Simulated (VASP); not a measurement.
# How U changes ZnCu2SnS4

Aim: follow the moments and the gap of ZnCu2SnS4 as U grows. The start is a cell from a database of measured crystal structures.

Calculated with VASP 6.6.1; r2SCAN, spin-polarised from a ferromagnetic start; plane waves and PAW (Sn, Zn, Cu, S), in the first sound run; inputs show where later runs differ.

### Step 1. Set-up

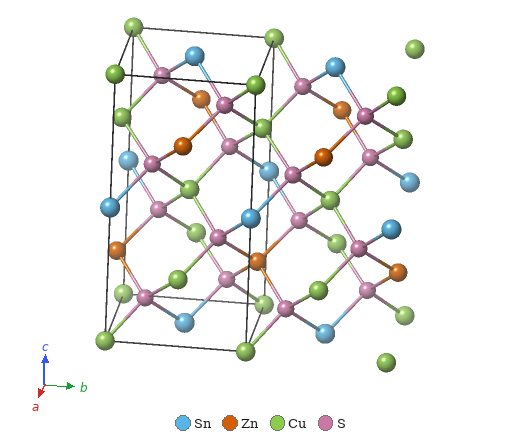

The starting structure, seen slightly off an axis (tin blue, zinc orange, copper green, sulfur pink). 1×2×1 cells are drawn. This picture shows the conventional cell, with its axes. Bonds to atoms that aren't drawn are left out. Some periodic images of atoms are drawn too.

### Step 2. Series over U, start order fm, U 0

U penalises partly filled orbitals; repeating the run over U shows how far moments and gap depend on it.

Input file INCAR:

```
SYSTEM = ZnCu2SnS4
PREC = Normal
ENCUT = 360
EDIFF = 1E-06
NELM = 150
ISMEAR = 0
SIGMA = 0.05
LREAL = .FALSE.
ALGO = Normal
METAGGA = R2SCAN
LASPH = .TRUE.
NBANDS = 40
ISPIN = 2
MAGMOM = 0 0 0.6 0.6 0 0 0 0
LMAXMIX = 4
LORBIT = 11
LWAVE = .FALSE.
LCHARG = .FALSE.
AMIX = 0.2
BMIX = 1E-04
AMIX_MAG = 0.8
BMIX_MAG = 1E-04
NEDOS = 1200
```

Input file POSCAR:

```
ZnCu2SnS4
1.0
   -2.7171000000      2.7171000000      5.4248000000
    2.7171000000     -2.7171000000      5.4248000000
    2.7171000000      2.7171000000     -5.4248000000
Sn Zn Cu S
1 1 2 4
Direct
    0.5000000000      0.5000000000      0.0000000000
    0.2500000000      0.7500000000      0.5000000000
    0.7500000000      0.2500000000      0.5000000000
    0.0000000000      0.0000000000      0.0000000000
    0.6279900000      0.6283900000      0.5128000000
    0.8848100000      0.3720100000      0.0004000000
    0.1155900000      0.1151900000      0.4872000000
    0.3716100000      0.8844100000      0.9996000000
```

Input file KPOINTS:

```
Automatic mesh
0
Gamma
5 5 5
0 0 0
```

Potentials, in the order of the species: Sn, Zn, Cu and S (PBE family, release 64).

The run is started by

```sh
$ mpirun -np 1 vasp_std
```

The program printed:

```text
[banner, memory and clock lines left out]
running    1 mpi-ranks, on    1 nodes
 distrk:  each k-point on    1 cores,    1 groups
 distr:  one band on    1 cores,    1 groups

 POSCAR found type information on POSCAR SnZnCuS
 POSCAR found :  4 types and       8 ions
|                                                                             |
|               ----> ADVICE to this user running VASP <----                  |
|                                                                             |
|     You enforced a specific xc type in the INCAR file but a different       |
|     [... a line on the potential file left out ...]
|     I HOPE YOU KNOW WHAT YOU ARE DOING!                                     |
|                                                                             |

 LDA part: xc-table for (None), standard interpolation
 POSCAR, INCAR and KPOINTS ok, starting setup
 FFT: planning ... GRIDC
 FFT: planning ... GRID_SOFT
 FFT: planning ... GRID
 WAVECAR not read
 entering main loop
       N       E                     dE             d eps       ncg     rms          rms(c)
DAV:   1     0.410650964563E+03    0.41065E+03   -0.21399E+04  3360   0.134E+03
DAV:   2    -0.409110237745E+02   -0.45156E+03   -0.42860E+03  3480   0.349E+02
DAV:   3    -0.101095436192E+03   -0.60184E+02   -0.58756E+02  4584   0.145E+02
DAV:   4    -0.104377622160E+03   -0.32822E+01   -0.32638E+01  4856   0.356E+01
DAV:   5    -0.104488638496E+03   -0.11102E+00   -0.11093E+00  4728   0.568E+00    0.174E+01
DAV:   6    -0.923671707696E+02    0.12121E+02   -0.19088E+01  4416   0.705E+01    0.136E+01
DAV:   7    -0.919310559718E+02    0.43611E+00   -0.27997E+00  5280   0.277E+01    0.116E+01
DAV:   8    -0.919321266832E+02   -0.10707E-02   -0.14316E+00  5368   0.172E+01    0.741E+00
DAV:   9    -0.919356593296E+02   -0.35326E-02   -0.64904E-01  5440   0.145E+01    0.178E+00
DAV:  10    -0.919249050072E+02    0.10754E-01   -0.80894E-02  5008   0.237E+00    0.112E+00
DAV:  11    -0.919106511044E+02    0.14254E-01   -0.70039E-02  5528   0.539E+00    0.305E-01
DAV:  12    -0.919115923231E+02   -0.94122E-03   -0.15642E-02  4968   0.866E-01    0.126E-01
DAV:  13    -0.919116868042E+02   -0.94481E-04   -0.43883E-04  5368   0.244E-01    0.770E-02
DAV:  14    -0.919117607604E+02   -0.73956E-04   -0.58246E-05  5216   0.148E-01    0.460E-02
DAV:  15    -0.919118192423E+02   -0.58482E-04   -0.38375E-05  4712   0.700E-02    0.196E-02
DAV:  16    -0.919118257721E+02   -0.65298E-05   -0.16924E-05  5320   0.664E-02    0.127E-02
DAV:  17    -0.919118253800E+02    0.39205E-06   -0.19067E-06  2712   0.152E-02
   1 F= -.91911825E+02 E0= -.91911825E+02  d E =-.196324E-10  mag=     0.0000
```

Run time: 2.7 min. Hardware: 1 MPI rank of Intel Xeon 6975P-C (Granite Rapids), shared host; peak memory 0.29 GiB.

The logs omit lines about the potential files and the build; timing stands in the text.

From OUTCAR (step 2):

```text
ion  position               nearest neighbor table
   1  0.500  0.500  0.000-   5 2.41   6 2.41   7 2.41   8 2.41
   2  0.250  0.750  0.500-   5 2.33   6 2.33   7 2.33   8 2.33
   3  0.750  0.250  0.500-   6 2.33   7 2.33   8 2.33   5 2.33
   4  0.000  0.000  0.000-   8 2.33   5 2.33   7 2.33   6 2.33
   5  0.628  0.628  0.513-   2 2.33   4 2.33   3 2.33   1 2.41
   6  0.885  0.372  0.000-   2 2.33   4 2.33   3 2.33   1 2.41
   7  0.116  0.115  0.487-   2 2.33   4 2.33   3 2.33   1 2.41
   8  0.372  0.884  1.000-   2 2.33   4 2.33   3 2.33   1 2.41

  LATTYP: Found a body centered tetragonal cell.
 ALAT       =     5.4342000000
 C/A-ratio  =     1.9965404291

 Subroutine GETGRP returns: Found  4 space group operations
 (whereof  4 operations were pure point group operations)

The static configuration has the point symmetry S_4 .

 Found     21 irreducible k-points:

   k-points           NKPTS =     21   k-points in BZ     NKDIM =     21   number of bands    NBANDS=     40

   dimension x,y,z NGX =    32 NGY =   32 NGZ =   32
   dimension x,y,z NGXF=    64 NGYF=   64 NGZF=   64

   ENCUT  =  360.0 eV  26.46 Ry    5.14 a.u.  10.28 10.28 10.28*2*pi/ulx,y,z

   NELECT =      62.0000    total number of electrons

 k-points in reciprocal lattice and weights: Automatic mesh
   0.00000000  0.00000000  0.00000000       0.008
   0.20000000  0.00000000  0.00000000       0.064
   0.40000000 -0.00000000  0.00000000       0.064
   0.20000000  0.20000000  0.00000000       0.064
   0.40000000  0.20000000  0.00000000       0.064
  -0.40000000 -0.20000000 -0.40000000       0.064
  -0.40000000  0.20000000 -0.00000000       0.064
   0.40000000 -0.20000000 -0.20000000       0.064
  -0.20000000  0.20000000  0.00000000       0.032
[...]
-0.40000000  0.40000000  0.40000000       0.032
  -0.40000000 -0.40000000  0.40000000       0.016

 average (electrostatic) potential at core
       1 -49.6741       2 -40.5541       3 -71.3321       4 -71.3586       5 -90.6245
       6 -90.6245       7 -90.6245       8 -90.6245

 E-fermi :   4.4828

 spin component 1
 k-point     1 :       0.0000    0.0000    0.0000
  band No.  band energies     occupation
    ...
     27       2.7855      1.00000
     28       2.9478      1.00000
     29       4.1973      1.00000
     30       4.1974      1.00000
     31       4.2813      1.00000
     32       4.9015      0.00000
     33       6.5327      0.00000
     34       7.4919      0.00000
     35       8.3547      0.00000
     36       8.3547      0.00000
    ...

 k-point     2 :       0.2000    0.0000    0.0000
  band No.  band energies     occupation
    ...
     27       2.9297      1.00000
     28       3.0242      1.00000
     29       3.6091      1.00000
     30       3.9155      1.00000
     31       4.1403      1.00000
     32       5.6723      0.00000
     33       7.1194      0.00000
     34       7.7014      0.00000
     35       8.0757      0.00000
     36       8.2078      0.00000
    ...

 k-point     3 :       0.4000   -0.0000    0.0000
  band No.  band energies     occupation
    ...
     27       3.0343      1.00000
     28       3.1426      1.00000
     29       3.3122      1.00000
     30       3.4363      1.00000
     31       3.8851      1.00000
     32       6.2252      0.00000
     33       7.7000      0.00000
     34       7.8192      0.00000
     35       8.4564      0.00000
     36       8.8334      0.00000
    ...

 k-point     4 :       0.2000    0.2000    0.0000
  band No.  band energies     occupation
    ...
     27       2.9510      1.00000
     28       3.0614      1.00000
     29       3.3487      1.00000
     30       3.9668      1.00000
     31       4.0080      1.00000
     32       5.7332      0.00000
     33       7.3580      0.00000
     34       7.4740      0.00000
     35       7.6603      0.00000
     36       8.4759      0.00000
    ...

 k-point     5 :       0.4000    0.2000    0.0000
  band No.  band energies     occupation
    ...
     27       3.0059      1.00000
     28       3.2403      1.00000
     29       3.3294      1.00000
     30       3.5955      1.00000
     31       3.8375      1.00000
     32       5.9416      0.00000
     33       7.4929      0.00000
     34       7.8399      0.00000
     35       8.3263      0.00000
     36       8.8067      0.00000
    ...

 k-point     6 :      -0.4000   -0.2000   -0.4000
  band No.  band energies     occupation
    ...
     27       3.0985      1.00000
     28       3.2410      1.00000
     29       3.3016      1.00000
     30       3.5995      1.00000
     31       3.8234      1.00000
     32       5.9399      0.00000
     33       7.4933      0.00000
     34       7.8384      0.00000
     35       8.3610      0.00000
     36       8.6877      0.00000
    ...

  Total       -0.4129736     -0.4129736     -0.5144498      0.0000109      0.0000000     -0.0000000
  in kB       -4.1302648     -4.1302648     -5.1451570      0.0001090      0.0000000     -0.0000000
  external PRESSURE =      -4.4685622 kB  Pullay stress =       0.0000000 kB

  energy-cutoff  :      360.00
  volume of cell :      160.20
      direct lattice vectors                 reciprocal lattice vectors
    -2.717100000  2.717100000  5.424800000     0.000000000  0.184019727  0.092169297
     2.717100000 -2.717100000  5.424800000     0.184019727  0.000000000  0.092169297
     2.717100000  2.717100000 -5.424800000     0.184019727  0.184019727  0.000000000

 POSITION                                       TOTAL-FORCE (eV/Angst)
 -----------------------------------------------------------------------------------
      0.00000      0.00000      5.42480         0.000000      0.000000     -0.000000
      2.71710      0.00000      2.71240         0.000000      0.000000     -0.000000
      0.00000      2.71710      2.71240         0.000000     -0.000000     -0.000000
      0.00000      0.00000      0.00000         0.000000      0.000000      0.000000
      1.39442      1.39224      4.03377         0.095661      0.422029     -0.139294
     -1.39224      1.39442      6.81583        -0.422029      0.095661      0.139294
      1.32268      1.32486     -1.39103        -0.095661     -0.422029     -0.139294
      4.10934      1.32268      1.39103         0.422029     -0.095661      0.139294
 -----------------------------------------------------------------------------------
    total drift:                                0.003459      0.003456      0.001305

  FREE ENERGIE OF THE ION-ELECTRON SYSTEM (eV)
  ---------------------------------------------------
  free  energy   TOTEN  =       -91.9118253800 eV

  energy  without entropy=      -91.9118253800  energy(sigma->0) =      -91.91182538

 total charge
# of ion       s       p       d       tot
------------------------------------------
    1        1.271   1.670   0.363   3.304
    2        0.511   0.481   9.814  10.806
    3        0.350   0.355   9.295  10.000
    4        0.350   0.356   9.293   9.999
    5        1.315   2.413   0.000   3.728
    6        1.315   2.413   0.000   3.728
    7        1.315   2.413   0.000   3.728
    8        1.315   2.413   0.000   3.728
--------------------------------------------------
tot          7.741  12.516  28.765  49.022

 magnetization (x)
# of ion       s       p       d       tot
------------------------------------------
    1        0.000  -0.000  -0.000   0.000
    2        0.000  -0.000   0.000  -0.000
    3       -0.000  -0.000  -0.000  -0.000
    4       -0.000  -0.000  -0.000  -0.000
    5        0.000   0.000   0.000   0.000
    6        0.000   0.000   0.000   0.000
    7        0.000   0.000   0.000   0.000
    8        0.000   0.000   0.000   0.000
--------------------------------------------------
tot          0.000   0.000  -0.000   0.000

[... 6 further parts left out ...]
```

The gap is read on the k-mesh alone, so it is an upper bound where the band edges lie off the mesh. The PAW data sets were made with PBE, which is usual practice but a small mismatch for other functionals. The data set Sn keeps the semicore shell frozen, which is cheaper and a little less accurate.

This step gave:

```
electronic steps               : 17
electrons                      : 62
free energy (TOTEN)            : -91.9118 eV
Fermi energy                   : 4.483 eV
metallic                       : no
gap on the k-mesh              : 0.6202 eV
least direct gap on the k-mesh : 0.6202 eV
```

The spin moment in the PAW sphere vanishes on all atoms.

Force by atom:

```csv
atom,x (eV/Å),y (eV/Å),z (eV/Å),size
Sn1,0.000,0.000,0.000,0.000
Zn2,0.000,0.000,0.000,0.000
Cu3,0.000,0.000,0.000,0.000
Cu4,0.000,0.000,0.000,0.000
S5,0.096,0.422,-0.139,0.455
S6,-0.422,0.096,0.139,0.455
S7,-0.096,-0.422,-0.139,0.455
S8,0.422,-0.096,0.139,0.455
```

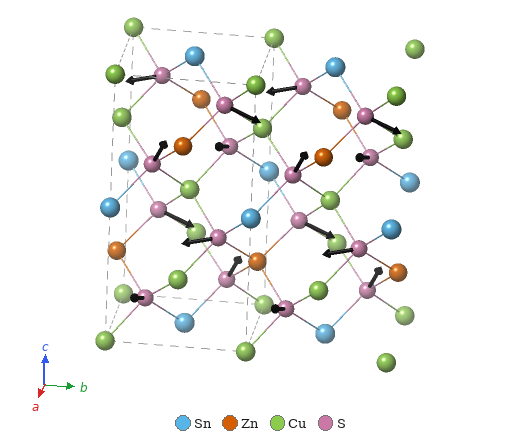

Force as arrows, the longest 0.455 eV/Å. Bonds to atoms that aren't drawn are left out. 1×2×1 conventional cells are drawn. Some periodic images of atoms are drawn too.

Energy at zero smearing: -91.91183 eV.

(Continued in part 2 of 4.)

[Lines on the potential files, build, host, timing and source positions are cut from VASP's logs without a mark.]

[Logs are printed without paths, hosts, clocks, repeated set-up lines and the standing remarks that a program may print on its own settings, such as how far it seeks lower states.]

[Hosts, paths, dates, database ids (printed as entryN), source tags and the programs' standing remarks are cut or masked in the printed files.]

[Runs that stopped without an error message from VASP are left out.]

[In band tables of VASP the shares of atoms and orbitals are scaled to a sum of 1 inside the atoms' spheres.]
